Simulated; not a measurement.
# Bi₂Se₃ and Bi₂Te₃: how the bands change down the column

Bi₂Se₃ and Bi₂Te₃ in one structure type (R3̄m), both calculated with the PBE functional and spin–orbit coupling. They differ in one element alone, Se and Te, which stand in one column of the periodic table. Each panel has its zero at its own valence-band top.

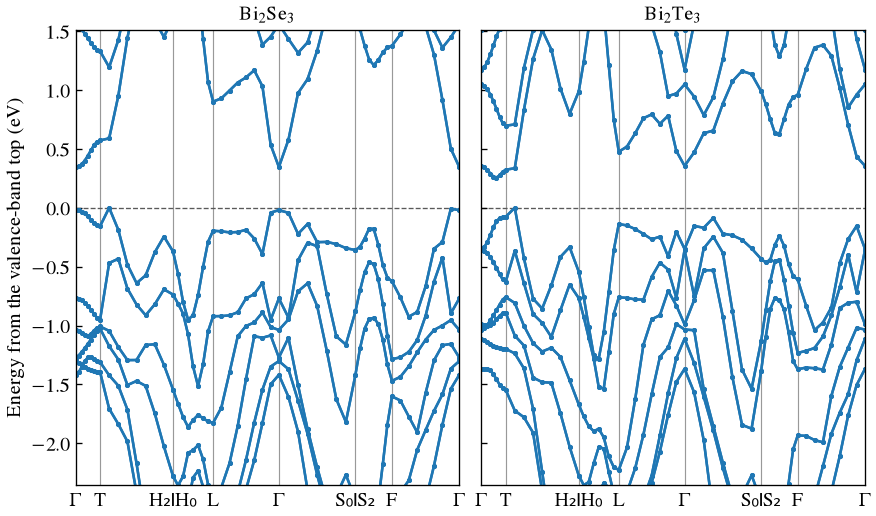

| compound | a (Å) | gap on the path (eV) | kind | valence top | conduction bottom |
| --- | --- | --- | --- | --- | --- |
| Bi₂Se₃ | 4.14 | 0.35 | indirect | between T and H₂ (about 12 % of the way from T) | Γ |
| Bi₂Te₃ | 4.39 | 0.26 | indirect | between T and H₂ (about 13 % of the way from T) | between T and Γ (about 38 % of the way from T) |

From Bi₂Se₃ to Bi₂Te₃ the gap falls, from 0.35 to 0.26 eV. Both gaps are indirect on this path. Spin–orbit coupling is included.

Wall times of the underlying runs (PBE, spin-orbit, 5 atoms, cutoff 420 eV), on shared hosts:

| run | formula | k-mesh | dense mesh | hardware | wall time |
| --- | --- | --- | --- | --- | --- |
| SCF | Bi2Se3 | 12×12×12 | – | 4 threads of Arm Neoverse V2 | 2.2 min |
| SCF, dense-mesh levels and bands, from a saved state | Bi2Se3 | 12×12×12 | 12×12×12 | 4 threads of Arm Neoverse V2 | 5.2 min |
| SCF | Bi2Te3 | 9×9×9 | – | 4 threads of Arm Neoverse V1 | 99 s |
| SCF, dense-mesh levels and bands, from a saved state | Bi2Te3 | 9×9×9 | 12×12×12 | 4 threads of Arm Neoverse V1 | 7.6 min |
